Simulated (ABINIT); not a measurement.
TiO: phonon calculation (part 1 of 2)

TiO (P-6m2, 2 atoms in the cell), computed with Kohn-Sham DFT of a periodic cell, LDA, PseudoDojo NC SR LDA v0.4.1 standard, no spin polarisation (ABINIT 10.8.3).

The structure derives from an entry of the Crystallography Open Database.

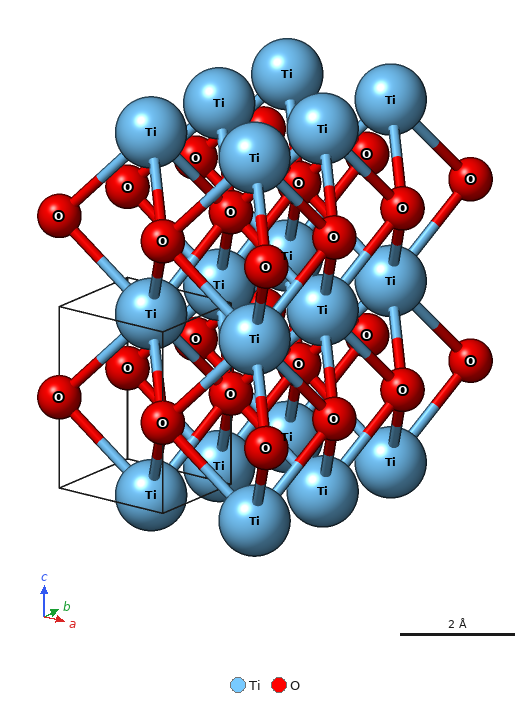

**Figure 1.** The structure (ball-and-stick view of the cell of the calculation, repeated 2 × 3 × 2, seen slightly off an axis).

Input file:
```
# Datasets
ndtset 2

# Pseudopotentials
pp_dirpath "./"
pseudos "Ti.upf, O.upf"

# Structure
acell 5.7277598837 5.7277598838 6.1183662737
rprim
     1.0000000000     0.0000000000     0.0000000000
    -0.5000000000     0.8660254038     0.0000000000
     0.0000000000     0.0000000000     1.0000000000
ntypat 2
znucl 22 8
natom 2
typat 1 2
xred
            2/3            1/3            0.0
            0.0            0.0            1/2

# Plane-wave basis
ecut 35.0

# k points
ngkpt 8 8 6
nshiftk 1
shiftk 0.0 0.0 0.5

# Exchange and correlation
ixc 7

# Bands and occupations
nband 17
occopt 3
tsmear 0.05 eV

# SCF cycle
nstep 80

# Output
prteig 0
prtebands 0
prtwf 0
prtden 0
prtpot 0

# Dataset 1: ground state
kptopt1 1
tolvrs1 1.0e-15
prtwf1 1
tolwfr1 1.0e-14
nbdbuf1 4
nline1 6

# Dataset 2: response at q = 0 to atomic displacements
rfphon2 1
rfatpol2 1 2
rfdir2 1 1 1
getwfk2 1
kptopt2 2
nqpt2 1
qpt2 0.0 0.0 0.0
tolvrs2 1.0e-9
```

File mrgddb.in:
```
merged_DDB
TiO
2
runo_DS1_DDB
runo_DS2_DDB
```

File anaddb.abi:
```
ddb_filepath "merged_DDB"
output_file "anaddb.abo"
outdata_prefix "ana"
asr 1
chneut 0
dipdip 0
dieflag 0
enunit 0
eivec 1
nph1l 1
qph1l 0.0 0.0 0.0 1.0
```

Run on 1 thread of Intel Xeon (Sapphire Rapids), 32 GiB of memory available, shared host.

Run as:
```bash
abinit run.abi > log 2>&1
mrgddb < mrgddb.in > mrgddb.log 2>&1
anaddb anaddb.abi > anaddb.log 2>&1
```

Log:
```
.Version 10.8.3 of ABINIT
 DATASET    1 : space group P-6 m 2 (#187); Bravais hP (primitive hexag.)
================================================================================
 Values of the parameters that define the memory need for DATASET  1.
     intxc =       0    ionmov =       0      iscf =       7    lmnmax =       6
     lnmax =       6     mgfft =      36  mpssoang =       3    mqgrid =    3001
     natom =       2  nloc_mem =       1    nspden =       1   nspinor =       1
    nsppol =       1      nsym =      12    n1xccc =    2501    ntypat =       2
    occopt =       3   xclevel =       1
       mpw =        1744          nfft =       36864          nkpt =          30
================================================================================
================================================================================

 DATASET    2 : space group P-6 m 2 (#187); Bravais hP (primitive hexag.)
================================================================================
 Values of the parameters that define the memory need for DATASET  2 (RF).
     intxc =       0      iscf =       7    lmnmax =       6     lnmax =       6
     mgfft =      36  mpssoang =       3    mqgrid =    3001     natom =       2
  nloc_mem =       1    nspden =       1   nspinor =       1    nsppol =       1
      nsym =      12    n1xccc =    2501    ntypat =       2    occopt =       3
   xclevel =       1
      nfft =       36864          nkpt =         192
================================================================================
================================================================================

--------------------------------------------------------------------------------
------------- Echo of variables that govern the present computation ------------
--------------------------------------------------------------------------------
 -outvars: echo values of preprocessed input variables --------
            acell      5.7277598837E+00  5.7277598838E+00  6.1183662737E+00 Bohr
              amu      4.78800000E+01  1.59994000E+01
             ecut      3.50000000E+01 Hartree
           getwfk1          0
           getwfk2          1
              ixc           7
           jdtset        1    2
                       outvar_i_n : Printing only first  50 k-points.
           kptopt1          1
           kptopt2          2
         kptrlatt        8    0    0      0    8    0      0    0    6
          kptrlen      3.67101976E+01
            natom           2
            nband1         17
            nband2         17
           nbdbuf1          4
           nbdbuf2          2
           ndtset           2
            ngfft          32      32      36
             nkpt1         30
             nkpt2        192
            nline1          6
            nline2          4
             nqpt1          0
             nqpt2          1
            nstep          80
             nsym          12
           ntypat           2
                       prtocc : prtvol=0, do not print more k-points.
           occopt           3
        optdriver1          0
        optdriver2          1
           prtden           0
        prtebands           0
           prteig           0
            prtwf1          1
            prtwf2          0
           rfphon1          0
           rfphon2          1
            rprim      1.0000000000E+00  0.0000000000E+00  0.0000000000E+00
                      -5.0000000000E-01  8.6602540380E-01  0.0000000000E+00
                       0.0000000000E+00  0.0000000000E+00  1.0000000000E+00
           shiftk      0.00000000E+00  0.00000000E+00  5.00000000E-01
          spgroup         187
           tolvrs1     1.00000000E-15
           tolvrs2     1.00000000E-09
           tolwfr1     1.00000000E-14
           tolwfr2     0.00000000E+00
           tsmear      1.83746611E-03 Hartree
            typat      1  2
                       outvars : Printing only first  50 k-points.
           xangst      1.5154999990E+00  8.7497433239E-01  0.0000000000E+00
                       0.0000000000E+00  0.0000000000E+00  1.6188499989E+00
            xcart      2.8638799418E+00  1.6534618554E+00  0.0000000000E+00
                       0.0000000000E+00  0.0000000000E+00  3.0591831369E+00
             xred      6.6666666667E-01  3.3333333333E-01  0.0000000000E+00
                       0.0000000000E+00  0.0000000000E+00  5.0000000000E-01
            znucl       22.00000    8.00000

================================================================================

 chkinp: Checking input parameters for consistency, jdtset=   1.

 chkinp: Checking input parameters for consistency, jdtset=   2.

================================================================================
== DATASET  1 ==================================================================

--- !DatasetInfo
iteration_state: {dtset: 1, }
dimensions: {natom: 2, nkpt: 30, mband: 17, nsppol: 1, nspinor: 1, nspden: 1, mpw: 1744, }
cutoff_energies: {ecut:  35.0, pawecutdg:  -1.0, }
electrons: {nelect:   1.80000000E+01, charge:   0.00000000E+00, occopt:   3.00000000E+00, tsmear:   1.83746611E-03, }
meta: {optdriver: 0, ionmov: 0, optcell: 0, iscf: 7, paral_kgb: 0, }
...

 Exchange-correlation functional for the present dataset will be:
  LDA: Perdew-Wang 92 LSD fit to Ceperley-Alder data - ixc=7
  J.P.Perdew and Y.Wang, PRB 45, 13244 (1992)

 Real(R)+Recip(G) space primitive vectors, cartesian coordinates (Bohr,Bohr^-1):
 R(1)=  5.7277599  0.0000000  0.0000000  G(1)=  0.1745883  0.1007986  0.0000000
 R(2)= -2.8638799  4.9603856  0.0000000  G(2)=  0.0000000  0.2015972  0.0000000
 R(3)=  0.0000000  0.0000000  6.1183663  G(3)=  0.0000000  0.0000000  0.1634423
 Unit cell volume ucvol=  1.7383440E+02 bohr^3
 Angles (23,13,12)=  9.00000000E+01  9.00000000E+01  1.20000000E+02 degrees

 getcut: wavevector=  0.0000  0.0000  0.0000  ngfft=  32  32  36
         ecut(hartree)=     35.000   => boxcut(ratio)=   2.09781

--- Pseudopotential description ------------------------------------------------
- pspini: atom type   1  psp file is ./Ti.upf
  22.00000  12.00000  180309                  znucl, zion, pspdat
12 -1012 2 -1 1568                            pspcod,pspxc,lmax,lloc,mmax
     nproj     2     2     2

- pspini: atom type   2  psp file is ./O.upf
   8.00000   6.00000  201201                  znucl, zion, pspdat
12 -1012 2 -1 926                             pspcod,pspxc,lmax,lloc,mmax
     nproj     2     2     1

   3.80145923E+02                                ecore*ucvol(ha*bohr**3)
--------------------------------------------------------------------------------

================================================================================

--- !BeginCycle
iteration_state: {dtset: 1, }
solver: {iscf: 7, nstep: 80, nline: 6, wfoptalg: 0, }
tolerances: {tolwfr: 1.00E-14, tolvrs: 1.00E-15, }
...

     iter   Etot(hartree)      deltaE(h)  residm     vres2
 ETOT  1  -75.753773628117    -7.575E+01 9.132E-02 5.089E+02
 ETOT  2  -74.541928746380     1.212E+00 2.370E-05 4.894E+03
 ETOT  3  -75.901192564576    -1.359E+00 1.277E-02 6.683E+01
 ETOT  4  -75.912688417717    -1.150E-02 4.320E-05 1.985E+01
 ETOT  5  -75.913297355261    -6.089E-04 1.153E-06 1.667E+01
 ETOT  6  -75.916683493638    -3.386E-03 3.630E-05 7.101E-01
 ETOT  7  -75.916849240940    -1.657E-04 1.365E-06 7.487E-02
 ETOT  8  -75.916866068992    -1.683E-05 2.382E-07 1.103E-04
 ETOT  9  -75.916866111520    -4.253E-08 1.265E-09 8.475E-06
 ETOT 10  -75.916866113267    -1.747E-09 3.719E-11 5.342E-08
 ETOT 11  -75.916866113284    -1.707E-11 3.261E-13 1.829E-09
 ETOT 12  -75.916866113284     2.984E-13 9.781E-15 6.864E-12
 ETOT 13  -75.916866113284     2.842E-14 9.599E-15 2.452E-13
 ETOT 14  -75.916866113285    -6.537E-13 9.487E-15 6.275E-15
 ETOT 15  -75.916866113284     9.663E-13 9.448E-15 1.211E-16

 At SCF step   15  max residual=  9.45E-15 < tolwfr=  1.00E-14 AND vres2   =  1.21E-16 < tolvrs=  1.00E-15 =>converged.

 Cartesian components of stress tensor (hartree/bohr^3)
  sigma(1 1)=  1.35645173E-03  sigma(3 2)=  0.00000000E+00
  sigma(2 2)=  1.35645173E-03  sigma(3 1)=  0.00000000E+00
  sigma(3 3)=  2.08204261E-03  sigma(2 1)=  1.40476404E-13

--- !ResultsGS
iteration_state: {dtset: 1, }
comment   : Summary of ground state results
lattice_vectors:
- [  5.7277599,   0.0000000,   0.0000000, ]
- [ -2.8638799,   4.9603856,   0.0000000, ]
- [  0.0000000,   0.0000000,   6.1183663, ]
lattice_lengths: [   5.72776,    5.72776,    6.11837, ]
lattice_angles: [ 90.000,  90.000, 120.000, ] # degrees, (23, 13, 12)
lattice_volume:   1.7383440E+02
convergence: {deltae:  9.663E-13, res2:  1.211E-16, residm:  9.448E-15, diffor: null, }
etotal    :  -7.59168661E+01
entropy   :   0.00000000E+00
fermie    :   3.00342225E-01
cartesian_stress_tensor: # hartree/bohr^3
- [  1.35645173E-03,   1.40476404E-13,   0.00000000E+00, ]
- [  1.40476404E-13,   1.35645173E-03,   0.00000000E+00, ]
- [  0.00000000E+00,   0.00000000E+00,   2.08204261E-03, ]
pressure_GPa:  -4.7024E+01
xred      :
- [  6.6667E-01,   3.3333E-01,   0.0000E+00, Ti]
- [  0.0000E+00,   0.0000E+00,   5.0000E-01,  O]
cartesian_forces: # hartree/bohr
- [  9.40208835E-29,   1.62848947E-28,  -0.00000000E+00, ]
- [ -9.40208835E-29,  -1.62848947E-28,  -0.00000000E+00, ]
force_length_stats: {min:   1.88041767E-28, max:   1.88041767E-28, mean:   1.88041767E-28, }
...

 Integrated electronic density in atomic spheres:
 ------------------------------------------------
 Atom  Sphere_radius  Integrated_density
    1        2.00000          9.41174423
    2        2.00000          5.99461825
================================================================================

 ----iterations are completed or convergence reached----

 Mean square residual over all n,k,spin=   25.151E-16; max=  94.481E-16
 reduced coordinates (array xred) for    2 atoms
       0.666666666667      0.333333333333      0.000000000000
       0.000000000000      0.000000000000      0.500000000000
 rms dE/dt=  6.2184E-28; max dE/dt=  0.0000E+00; dE/dt below (all hartree)
    1      -0.000000000000     -0.000000000000      0.000000000000
    2       0.000000000000      0.000000000000      0.000000000000

 cartesian coordinates (angstrom) at end:
    1      1.51549999895228     0.87497433238806     0.00000000000000
    2      0.00000000000000     0.00000000000000     1.61884999890153

 cartesian forces (hartree/bohr) at end:
    1      0.00000000000000     0.00000000000000    -0.00000000000000
    2     -0.00000000000000    -0.00000000000000    -0.00000000000000
 frms,max,avg= 1.0856596E-28 1.6284895E-28   0.000E+00  0.000E+00  0.000E+00 h/b
```
